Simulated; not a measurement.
**BH₄ (doublet): B3LYP, r2SCAN0, wB97M-V over a scan of the distance B1–H4 along a hydrogen transfer, cc-pVDZ**

Aim: run BH₄ (doublet) with these functionals over a scan of the distance B1–H4 along a hydrogen transfer, and hold them against the top wave-function level at the same points.

Computed with an electronic-structure code, Gaussian basis. Level: cc-pVDZ, all electrons in the functionals.

The runs, in order: B3LYP, r2SCAN0, wB97M-V, at 1.110 Å; 1.194 Å; 1.235 Å; 1.276 Å; 1.317 Å; 1.358 Å; 1.399 Å; 1.440 Å; 1.481 Å.

2 further runs of the same task are left out: 2 for a known fault of the program.

### 1 The geometry

The geometry derives from fragments relaxed apart (PBE0/def2-TZVP) and kept rigid, so it is no stationary point. A hydrogen atom is moved between rigid fragments.

5 atoms, charge 0, spin multiplicity 2.

Atoms are counted from 1 here; the program's logs count them from 0.

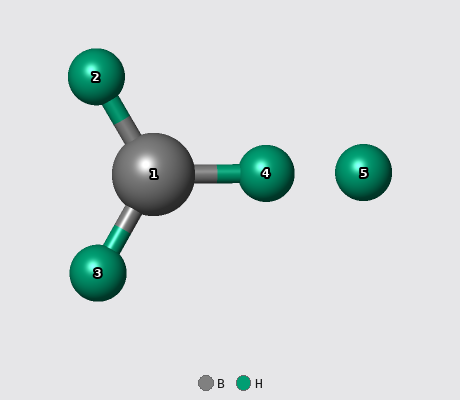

The structure; boron grey, hydrogen teal; atoms are numbered from 1 in the order of the file.

No dispersion term is added; wB97M-V holds VV10 nonlocal correlation. B3LYP takes the VWN-RPA correlation.

The geometry shown and the zero of energy belong to the point 1.194 Å. The yardstick, FCI, and other wave-function levels (R restricted, U unrestricted, valence and pair active spaces) come from earlier runs.

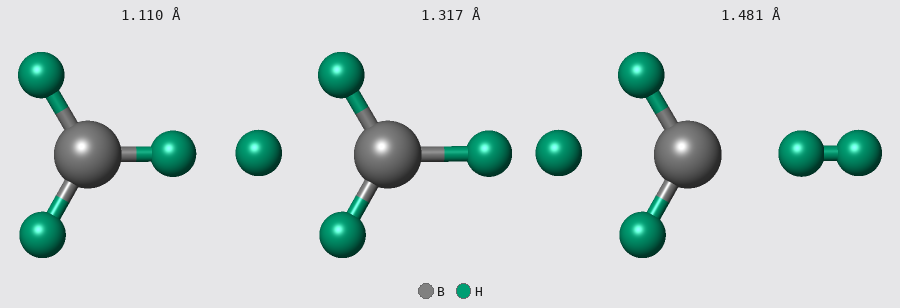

Three points of the scan; sticks are drawn by distance.

### 2 B3LYP, 1.110 Å

in.yaml reads:

```yaml
crystal:
  periodic: [false, false, false]
  atoms:
    - {symbol: B, position_ang: [-0.145495, 0.000000, 0.000000]}
    - {symbol: H, position_ang: [-0.742228, 1.033571, 0.000000]}
    - {symbol: H, position_ang: [-0.742228, -1.033571, 0.000000]}
    - {symbol: H, position_ang: [0.964505, 0.000000, 0.000000]}
    - {symbol: H, position_ang: [2.080505, 0.000000, 0.000000]}
basis:
  gaussian: {orbitals: cc-pVDZ}
magnetization: {spin_polarized: true, initial_magnetization: 1}
hamiltonian: {xc: {name: B3LYP}}
```

Command:

```sh
dft run in.yaml --threads 1 --pin off --events-out ev --progress --plain --max-ram 2816MiB --backend cpu
```

The log of the run (excerpt; [...] marks lines left out):

```text
Functional definition: B3LYP
  name "B3LYP"
  cite "Stephens, Devlin, Chabalowski & Frisch, J. Phys. Chem. 98, 11623 (1994) doi:10.1021/j100096a001"
  cite "Becke, Phys. Rev. A 38, 3098 (1988) doi:10.1103/PhysRevA.38.3098"
  cite "Lee, Yang & Parr, Phys. Rev. B 37, 785 (1988) doi:10.1103/PhysRevB.37.785"
  cite "Vosko, Wilk & Nusair, Can. J. Phys. 58, 1200 (1980) doi:10.1139/p80-159"
[...]
386 factors; their error is unknown
[...]
mean field -737.11963024 eV, -27.0886467736 hartree, gradient 7.7e-6 eV, S^2 0.752445; 0 other end points of the search recorded, 0 dependent functions left out
reference -737.11983664 eV, -27.0886543586 hartree; 5, 4 occupied and 29, 30 virtual orbitals, 386 factors
Total energy: -737.11983664 eV, -27.0886543586 hartree
```

It took 0.46 s on 1 thread of AMD EPYC 7R13, shared host.

From the report: ⟨S²⟩ of the determinant 0.752 (pure doublet: 0.75).

### 3 B3LYP, 1.194 Å

in.yaml reads:

```yaml
crystal:
  periodic: [false, false, false]
  atoms:
    - {symbol: B, position_ang: [-0.151163, 0.000000, 0.000000]}
    - {symbol: H, position_ang: [-0.747896, 1.033571, 0.000000]}
    - {symbol: H, position_ang: [-0.747896, -1.033571, 0.000000]}
    - {symbol: H, position_ang: [1.042302, 0.000000, 0.000000]}
    - {symbol: H, position_ang: [2.074837, 0.000000, 0.000000]}
basis:
  gaussian: {orbitals: cc-pVDZ}
magnetization: {spin_polarized: true, initial_magnetization: 1}
hamiltonian: {xc: {name: B3LYP}}
```

Same command.

The log of the run (excerpt; [...] marks lines left out):

```text
Functional definition: B3LYP
  name "B3LYP"
  cite "Stephens, Devlin, Chabalowski & Frisch, J. Phys. Chem. 98, 11623 (1994) doi:10.1021/j100096a001"
  cite "Becke, Phys. Rev. A 38, 3098 (1988) doi:10.1103/PhysRevA.38.3098"
  cite "Lee, Yang & Parr, Phys. Rev. B 37, 785 (1988) doi:10.1103/PhysRevB.37.785"
  cite "Vosko, Wilk & Nusair, Can. J. Phys. 58, 1200 (1980) doi:10.1139/p80-159"
[...]
386 factors; their error is unknown
[...]
mean field -737.26946686 eV, -27.0941531678 hartree, gradient 1.2e-5 eV, S^2 0.753286; 1 other end points of the search recorded, 0 dependent functions left out
reference -737.26967326 eV, -27.0941607529 hartree; 5, 4 occupied and 29, 30 virtual orbitals, 386 factors
Total energy: -737.26967326 eV, -27.0941607529 hartree
```

Run time: 0.49 s. Hardware: 1 thread of AMD EPYC 7R13, shared host.

From the report: ⟨S²⟩ of the determinant 0.753 (pure doublet: 0.75).

### 4 B3LYP, 1.235 Å

in.yaml reads:

```yaml
crystal:
  periodic: [false, false, false]
  atoms:
    - {symbol: B, position_ang: [-0.153983, 0.000000, 0.000000]}
    - {symbol: H, position_ang: [-0.750717, 1.033571, 0.000000]}
    - {symbol: H, position_ang: [-0.750717, -1.033571, 0.000000]}
    - {symbol: H, position_ang: [1.081017, 0.000000, 0.000000]}
    - {symbol: H, position_ang: [2.072017, 0.000000, 0.000000]}
basis:
  gaussian: {orbitals: cc-pVDZ}
magnetization: {spin_polarized: true, initial_magnetization: 1}
hamiltonian: {xc: {name: B3LYP}}
```

The command is unchanged.

The log of the run (excerpt; [...] marks lines left out):

```text
Functional definition: B3LYP
  name "B3LYP"
  cite "Stephens, Devlin, Chabalowski & Frisch, J. Phys. Chem. 98, 11623 (1994) doi:10.1021/j100096a001"
  cite "Becke, Phys. Rev. A 38, 3098 (1988) doi:10.1103/PhysRevA.38.3098"
  cite "Lee, Yang & Parr, Phys. Rev. B 37, 785 (1988) doi:10.1103/PhysRevB.37.785"
  cite "Vosko, Wilk & Nusair, Can. J. Phys. 58, 1200 (1980) doi:10.1139/p80-159"
[...]
386 factors; their error is unknown
[...]
mean field -737.29130893 eV, -27.0949558490 hartree, gradient 1.4e-5 eV, S^2 0.753751; 1 other end points of the search recorded, 0 dependent functions left out
reference -737.29151568 eV, -27.0949634471 hartree; 5, 4 occupied and 29, 30 virtual orbitals, 386 factors
Total energy: -737.29151568 eV, -27.0949634471 hartree
```

It took 0.49 s on 1 thread of AMD EPYC 7R13, shared host.

From the report: ⟨S²⟩ of the determinant 0.754 (pure doublet: 0.75).

From 1.194 Å: -2.1 kJ/mol.

### 5 B3LYP, 1.276 Å

in.yaml reads:

```yaml
crystal:
  periodic: [false, false, false]
  atoms:
    - {symbol: B, position_ang: [-0.156768, 0.000000, 0.000000]}
    - {symbol: H, position_ang: [-0.753501, 1.033571, 0.000000]}
    - {symbol: H, position_ang: [-0.753501, -1.033571, 0.000000]}
    - {symbol: H, position_ang: [1.119232, 0.000000, 0.000000]}
    - {symbol: H, position_ang: [2.069232, 0.000000, 0.000000]}
basis:
  gaussian: {orbitals: cc-pVDZ}
magnetization: {spin_polarized: true, initial_magnetization: 1}
hamiltonian: {xc: {name: B3LYP}}
```

The command is unchanged.

The log of the run (excerpt; [...] marks lines left out):

```text
Functional definition: B3LYP
  name "B3LYP"
  cite "Stephens, Devlin, Chabalowski & Frisch, J. Phys. Chem. 98, 11623 (1994) doi:10.1021/j100096a001"
  cite "Becke, Phys. Rev. A 38, 3098 (1988) doi:10.1103/PhysRevA.38.3098"
  cite "Lee, Yang & Parr, Phys. Rev. B 37, 785 (1988) doi:10.1103/PhysRevB.37.785"
  cite "Vosko, Wilk & Nusair, Can. J. Phys. 58, 1200 (1980) doi:10.1139/p80-159"
[...]
386 factors; their error is unknown
[...]
mean field -737.29071360 eV, -27.0949339714 hartree, gradient 1.6e-5 eV, S^2 0.754185; 1 other end points of the search recorded, 0 dependent functions left out
reference -737.29092090 eV, -27.0949415893 hartree; 5, 4 occupied and 29, 30 virtual orbitals, 386 factors
Total energy: -737.29092090 eV, -27.0949415893 hartree
```

Wall time 0.49 s (1 thread of AMD EPYC 7R13, shared host).

From the report: ⟨S²⟩ of the determinant 0.754 (pure doublet: 0.75).

From 1.194 Å: -2.1 kJ/mol.

### 6 B3LYP, 1.317 Å

in.yaml reads:

```yaml
crystal:
  periodic: [false, false, false]
  atoms:
    - {symbol: B, position_ang: [-0.159552, 0.000000, 0.000000]}
    - {symbol: H, position_ang: [-0.756285, 1.033571, 0.000000]}
    - {symbol: H, position_ang: [-0.756285, -1.033571, 0.000000]}
    - {symbol: H, position_ang: [1.157448, 0.000000, 0.000000]}
    - {symbol: H, position_ang: [2.066448, 0.000000, 0.000000]}
basis:
  gaussian: {orbitals: cc-pVDZ}
magnetization: {spin_polarized: true, initial_magnetization: 1}
hamiltonian: {xc: {name: B3LYP}}
```

Same command.

The log of the run (excerpt; [...] marks lines left out):

```text
Functional definition: B3LYP
  name "B3LYP"
  cite "Stephens, Devlin, Chabalowski & Frisch, J. Phys. Chem. 98, 11623 (1994) doi:10.1021/j100096a001"
  cite "Becke, Phys. Rev. A 38, 3098 (1988) doi:10.1103/PhysRevA.38.3098"
  cite "Lee, Yang & Parr, Phys. Rev. B 37, 785 (1988) doi:10.1103/PhysRevB.37.785"
  cite "Vosko, Wilk & Nusair, Can. J. Phys. 58, 1200 (1980) doi:10.1139/p80-159"
[...]
386 factors; their error is unknown
[...]
mean field -737.27400040 eV, -27.0943197724 hartree, gradient 1.8e-5 eV, S^2 0.754536; 1 other end points of the search recorded, 0 dependent functions left out
reference -737.27420835 eV, -27.0943274145 hartree; 5, 4 occupied and 29, 30 virtual orbitals, 386 factors
Total energy: -737.27420835 eV, -27.0943274145 hartree
```

Run time: 0.49 s. Hardware: 1 thread of AMD EPYC 7R13, shared host.

From the report: ⟨S²⟩ of the determinant 0.755 (pure doublet: 0.75).

From 1.194 Å: -0.4 kJ/mol.

### 7 B3LYP, 1.358 Å

in.yaml reads:

```yaml
crystal:
  periodic: [false, false, false]
  atoms:
    - {symbol: B, position_ang: [-0.162336, 0.000000, 0.000000]}
    - {symbol: H, position_ang: [-0.759069, 1.033571, 0.000000]}
    - {symbol: H, position_ang: [-0.759069, -1.033571, 0.000000]}
    - {symbol: H, position_ang: [1.195664, 0.000000, 0.000000]}
    - {symbol: H, position_ang: [2.063664, 0.000000, 0.000000]}
basis:
  gaussian: {orbitals: cc-pVDZ}
magnetization: {spin_polarized: true, initial_magnetization: 1}
hamiltonian: {xc: {name: B3LYP}}
```

Launched as before.

The log of the run (excerpt; [...] marks lines left out):

```text
Functional definition: B3LYP
  name "B3LYP"
  cite "Stephens, Devlin, Chabalowski & Frisch, J. Phys. Chem. 98, 11623 (1994) doi:10.1021/j100096a001"
  cite "Becke, Phys. Rev. A 38, 3098 (1988) doi:10.1103/PhysRevA.38.3098"
  cite "Lee, Yang & Parr, Phys. Rev. B 37, 785 (1988) doi:10.1103/PhysRevB.37.785"
  cite "Vosko, Wilk & Nusair, Can. J. Phys. 58, 1200 (1980) doi:10.1139/p80-159"
[...]
386 factors; their error is unknown
[...]
mean field -737.24406823 eV, -27.0932197856 hartree, gradient 1.9e-5 eV, S^2 0.754741; 1 other end points of the search recorded, 0 dependent functions left out
reference -737.24427682 eV, -27.0932274511 hartree; 5, 4 occupied and 29, 30 virtual orbitals, 386 factors
Total energy: -737.24427682 eV, -27.0932274511 hartree
```

Run time: 0.55 s. Hardware: 1 thread of AMD EPYC 7R13, shared host.

From the report: ⟨S²⟩ of the determinant 0.755 (pure doublet: 0.75).

From 1.194 Å: +2.5 kJ/mol.

### 8 B3LYP, 1.399 Å

in.yaml reads:

```yaml
crystal:
  periodic: [false, false, false]
  atoms:
    - {symbol: B, position_ang: [-0.165120, 0.000000, 0.000000]}
    - {symbol: H, position_ang: [-0.761854, 1.033571, 0.000000]}
    - {symbol: H, position_ang: [-0.761854, -1.033571, 0.000000]}
    - {symbol: H, position_ang: [1.233880, 0.000000, 0.000000]}
    - {symbol: H, position_ang: [2.060880, 0.000000, 0.000000]}
basis:
  gaussian: {orbitals: cc-pVDZ}
magnetization: {spin_polarized: true, initial_magnetization: 1}
hamiltonian: {xc: {name: B3LYP}}
```

The command is unchanged.

The log of the run (excerpt; [...] marks lines left out):

```text
Functional definition: B3LYP
  name "B3LYP"
  cite "Stephens, Devlin, Chabalowski & Frisch, J. Phys. Chem. 98, 11623 (1994) doi:10.1021/j100096a001"
  cite "Becke, Phys. Rev. A 38, 3098 (1988) doi:10.1103/PhysRevA.38.3098"
  cite "Lee, Yang & Parr, Phys. Rev. B 37, 785 (1988) doi:10.1103/PhysRevB.37.785"
  cite "Vosko, Wilk & Nusair, Can. J. Phys. 58, 1200 (1980) doi:10.1139/p80-159"
[...]
386 factors; their error is unknown
[...]
mean field -737.20030418 eV, -27.0916114864 hartree, gradient 2.0e-5 eV, S^2 0.754759; 1 other end points of the search recorded, 0 dependent functions left out
reference -737.20051318 eV, -27.0916191667 hartree; 5, 4 occupied and 29, 30 virtual orbitals, 386 factors
Total energy: -737.20051318 eV, -27.0916191667 hartree
```

Run time: 0.55 s. Hardware: 1 thread of AMD EPYC 7R13, shared host.

From the report: ⟨S²⟩ of the determinant 0.755 (pure doublet: 0.75).

From 1.194 Å: +6.7 kJ/mol.

### 9 B3LYP, 1.440 Å

in.yaml reads:

```yaml
crystal:
  periodic: [false, false, false]
  atoms:
    - {symbol: B, position_ang: [-0.167904, 0.000000, 0.000000]}
    - {symbol: H, position_ang: [-0.764638, 1.033571, 0.000000]}
    - {symbol: H, position_ang: [-0.764638, -1.033571, 0.000000]}
    - {symbol: H, position_ang: [1.272096, 0.000000, 0.000000]}
    - {symbol: H, position_ang: [2.058096, 0.000000, 0.000000]}
basis:
  gaussian: {orbitals: cc-pVDZ}
magnetization: {spin_polarized: true, initial_magnetization: 1}
hamiltonian: {xc: {name: B3LYP}}
```

Same command.

The log of the run (excerpt; [...] marks lines left out):

```text
Functional definition: B3LYP
  name "B3LYP"
  cite "Stephens, Devlin, Chabalowski & Frisch, J. Phys. Chem. 98, 11623 (1994) doi:10.1021/j100096a001"
  cite "Becke, Phys. Rev. A 38, 3098 (1988) doi:10.1103/PhysRevA.38.3098"
  cite "Lee, Yang & Parr, Phys. Rev. B 37, 785 (1988) doi:10.1103/PhysRevB.37.785"
  cite "Vosko, Wilk & Nusair, Can. J. Phys. 58, 1200 (1980) doi:10.1139/p80-159"
[...]
386 factors; their error is unknown
[...]
mean field -737.13801187 eV, -27.0893222860 hartree, gradient 1.9e-5 eV, S^2 0.754584; 1 other end points of the search recorded, 0 dependent functions left out
reference -737.13822076 eV, -27.0893299626 hartree; 5, 4 occupied and 29, 30 virtual orbitals, 386 factors
Total energy: -737.13822076 eV, -27.0893299626 hartree
```

It took 0.67 s on 1 thread of AMD EPYC 7R13, shared host.

From the report: ⟨S²⟩ of the determinant 0.755 (pure doublet: 0.75).

From 1.194 Å: +12.7 kJ/mol.

### 10 B3LYP, 1.481 Å

in.yaml reads:

```yaml
crystal:
  periodic: [false, false, false]
  atoms:
    - {symbol: B, position_ang: [-0.170689, 0.000000, 0.000000]}
    - {symbol: H, position_ang: [-0.767422, 1.033571, 0.000000]}
    - {symbol: H, position_ang: [-0.767422, -1.033571, 0.000000]}
    - {symbol: H, position_ang: [1.310311, 0.000000, 0.000000]}
    - {symbol: H, position_ang: [2.055311, 0.000000, 0.000000]}
basis:
  gaussian: {orbitals: cc-pVDZ}
magnetization: {spin_polarized: true, initial_magnetization: 1}
hamiltonian: {xc: {name: B3LYP}}
```

Launched as before.

The log of the run (excerpt; [...] marks lines left out):

```text
Functional definition: B3LYP
  name "B3LYP"
  cite "Stephens, Devlin, Chabalowski & Frisch, J. Phys. Chem. 98, 11623 (1994) doi:10.1021/j100096a001"
  cite "Becke, Phys. Rev. A 38, 3098 (1988) doi:10.1103/PhysRevA.38.3098"
  cite "Lee, Yang & Parr, Phys. Rev. B 37, 785 (1988) doi:10.1103/PhysRevB.37.785"
  cite "Vosko, Wilk & Nusair, Can. J. Phys. 58, 1200 (1980) doi:10.1139/p80-159"
[...]
386 factors; their error is unknown
[...]
mean field -737.04786739 eV, -27.0860095376 hartree, gradient 1.7e-5 eV, S^2 0.754250; 1 other end points of the search recorded, 0 dependent functions left out
reference -737.04807542 eV, -27.0860171826 hartree; 5, 4 occupied and 29, 30 virtual orbitals, 386 factors
Total energy: -737.04807542 eV, -27.0860171826 hartree
```

It took 0.61 s on 1 thread of AMD EPYC 7R13, shared host.

From the report: ⟨S²⟩ of the determinant 0.754 (pure doublet: 0.75).

From 1.194 Å: +21.4 kJ/mol.

### 11 r2SCAN0, 1.110 Å

in.yaml reads:

```yaml
crystal:
  periodic: [false, false, false]
  atoms:
    - {symbol: B, position_ang: [-0.145495, 0.000000, 0.000000]}
    - {symbol: H, position_ang: [-0.742228, 1.033571, 0.000000]}
    - {symbol: H, position_ang: [-0.742228, -1.033571, 0.000000]}
    - {symbol: H, position_ang: [0.964505, 0.000000, 0.000000]}
    - {symbol: H, position_ang: [2.080505, 0.000000, 0.000000]}
basis:
  gaussian: {orbitals: cc-pVDZ}
magnetization: {spin_polarized: true, initial_magnetization: 1}
hamiltonian: {xc: {name: r2SCAN0}}
```

Same command.

The log of the run (excerpt; [...] marks lines left out):

```text
Functional definition: r2SCAN0
  name "r2SCAN0"
  cite "Bursch, Neugebauer, Ehlert & Grimme, J. Chem. Phys. 156, 134105 (2022) doi:10.1063/5.0086040"
  cite "Furness, Kaplan, Ning, Perdew & Sun, J. Phys. Chem. Lett. 11, 8208 (2020) doi:10.1021/acs.jpclett.0c02405"
  cite "Furness, Kaplan, Ning, Perdew & Sun, J. Phys. Chem. Lett. 11, 9248 (2020) doi:10.1021/acs.jpclett.0c03077"
  parent r2scan
[...]
386 factors; their error is unknown
[...]
mean field -736.21635161 eV, -27.0554518964 hartree, gradient 1.1e-5 eV, S^2 0.754130; 0 other end points of the search recorded, 0 dependent functions left out
reference -736.21635886 eV, -27.0554521628 hartree; 5, 4 occupied and 29, 30 virtual orbitals, 386 factors
Total energy: -736.21635886 eV, -27.0554521628 hartree
```

Run time: 0.92 s. Hardware: 1 thread of AMD EPYC 7R13, shared host.

From the report: ⟨S²⟩ of the determinant 0.754 (pure doublet: 0.75).

### 12 r2SCAN0, 1.194 Å

in.yaml reads:

```yaml
crystal:
  periodic: [false, false, false]
  atoms:
    - {symbol: B, position_ang: [-0.151163, 0.000000, 0.000000]}
    - {symbol: H, position_ang: [-0.747896, 1.033571, 0.000000]}
    - {symbol: H, position_ang: [-0.747896, -1.033571, 0.000000]}
    - {symbol: H, position_ang: [1.042302, 0.000000, 0.000000]}
    - {symbol: H, position_ang: [2.074837, 0.000000, 0.000000]}
basis:
  gaussian: {orbitals: cc-pVDZ}
magnetization: {spin_polarized: true, initial_magnetization: 1}
hamiltonian: {xc: {name: r2SCAN0}}
```

Launched as before.

The log of the run (excerpt; [...] marks lines left out):

```text
Functional definition: r2SCAN0
  name "r2SCAN0"
  cite "Bursch, Neugebauer, Ehlert & Grimme, J. Chem. Phys. 156, 134105 (2022) doi:10.1063/5.0086040"
  cite "Furness, Kaplan, Ning, Perdew & Sun, J. Phys. Chem. Lett. 11, 8208 (2020) doi:10.1021/acs.jpclett.0c02405"
  cite "Furness, Kaplan, Ning, Perdew & Sun, J. Phys. Chem. Lett. 11, 9248 (2020) doi:10.1021/acs.jpclett.0c03077"
  parent r2scan
[...]
386 factors; their error is unknown
[...]
mean field -736.35244416 eV, -27.0604532052 hartree, gradient 2.4e-5 eV, S^2 0.755814; 1 other end points of the search recorded, 0 dependent functions left out
reference -736.35245142 eV, -27.0604534719 hartree; 5, 4 occupied and 29, 30 virtual orbitals, 386 factors
Total energy: -736.35245142 eV, -27.0604534719 hartree
```

Run time: 0.8 s. Hardware: 1 thread of AMD EPYC 7R13, shared host.

From the report: ⟨S²⟩ of the determinant 0.756 (pure doublet: 0.75).

### 13 r2SCAN0, 1.235 Å

in.yaml reads:

```yaml
crystal:
  periodic: [false, false, false]
  atoms:
    - {symbol: B, position_ang: [-0.153983, 0.000000, 0.000000]}
    - {symbol: H, position_ang: [-0.750717, 1.033571, 0.000000]}
    - {symbol: H, position_ang: [-0.750717, -1.033571, 0.000000]}
    - {symbol: H, position_ang: [1.081017, 0.000000, 0.000000]}
    - {symbol: H, position_ang: [2.072017, 0.000000, 0.000000]}
basis:
  gaussian: {orbitals: cc-pVDZ}
magnetization: {spin_polarized: true, initial_magnetization: 1}
hamiltonian: {xc: {name: r2SCAN0}}
```

Same command.

The log of the run (excerpt; [...] marks lines left out):

```text
Functional definition: r2SCAN0
  name "r2SCAN0"
  cite "Bursch, Neugebauer, Ehlert & Grimme, J. Chem. Phys. 156, 134105 (2022) doi:10.1063/5.0086040"
  cite "Furness, Kaplan, Ning, Perdew & Sun, J. Phys. Chem. Lett. 11, 8208 (2020) doi:10.1021/acs.jpclett.0c02405"
  cite "Furness, Kaplan, Ning, Perdew & Sun, J. Phys. Chem. Lett. 11, 9248 (2020) doi:10.1021/acs.jpclett.0c03077"
  parent r2scan
[...]
386 factors; their error is unknown
[...]
mean field -736.36609129 eV, -27.0609547282 hartree, gradient 2.9e-5 eV, S^2 0.756790; 1 other end points of the search recorded, 0 dependent functions left out
reference -736.36609857 eV, -27.0609549955 hartree; 5, 4 occupied and 29, 30 virtual orbitals, 386 factors
Total energy: -736.36609857 eV, -27.0609549955 hartree
```

Run time: 0.89 s. Hardware: 1 thread of AMD EPYC 7R13, shared host.

From the report: ⟨S²⟩ of the determinant 0.757 (pure doublet: 0.75).

From 1.194 Å: -1.3 kJ/mol.

### 14 r2SCAN0, 1.276 Å

in.yaml reads:

```yaml
crystal:
  periodic: [false, false, false]
  atoms:
    - {symbol: B, position_ang: [-0.156768, 0.000000, 0.000000]}
    - {symbol: H, position_ang: [-0.753501, 1.033571, 0.000000]}
    - {symbol: H, position_ang: [-0.753501, -1.033571, 0.000000]}
    - {symbol: H, position_ang: [1.119232, 0.000000, 0.000000]}
    - {symbol: H, position_ang: [2.069232, 0.000000, 0.000000]}
basis:
  gaussian: {orbitals: cc-pVDZ}
magnetization: {spin_polarized: true, initial_magnetization: 1}
hamiltonian: {xc: {name: r2SCAN0}}
```

The command is unchanged.

The log of the run (excerpt; [...] marks lines left out):

```text
Functional definition: r2SCAN0
  name "r2SCAN0"
  cite "Bursch, Neugebauer, Ehlert & Grimme, J. Chem. Phys. 156, 134105 (2022) doi:10.1063/5.0086040"
  cite "Furness, Kaplan, Ning, Perdew & Sun, J. Phys. Chem. Lett. 11, 8208 (2020) doi:10.1021/acs.jpclett.0c02405"
  cite "Furness, Kaplan, Ning, Perdew & Sun, J. Phys. Chem. Lett. 11, 9248 (2020) doi:10.1021/acs.jpclett.0c03077"
  parent r2scan
[...]
386 factors; their error is unknown
[...]
mean field -736.35789843 eV, -27.0606536459 hartree, gradient 3.9e-5 eV, S^2 0.757749; 1 other end points of the search recorded, 0 dependent functions left out
reference -736.35790573 eV, -27.0606539142 hartree; 5, 4 occupied and 29, 30 virtual orbitals, 386 factors
Total energy: -736.35790573 eV, -27.0606539142 hartree
```

It took 0.86 s on 1 thread of AMD EPYC 7R13, shared host.

From the report: ⟨S²⟩ of the determinant 0.758 (pure doublet: 0.75).

From 1.194 Å: -0.5 kJ/mol.

(Part 1 of 3 ends here.)
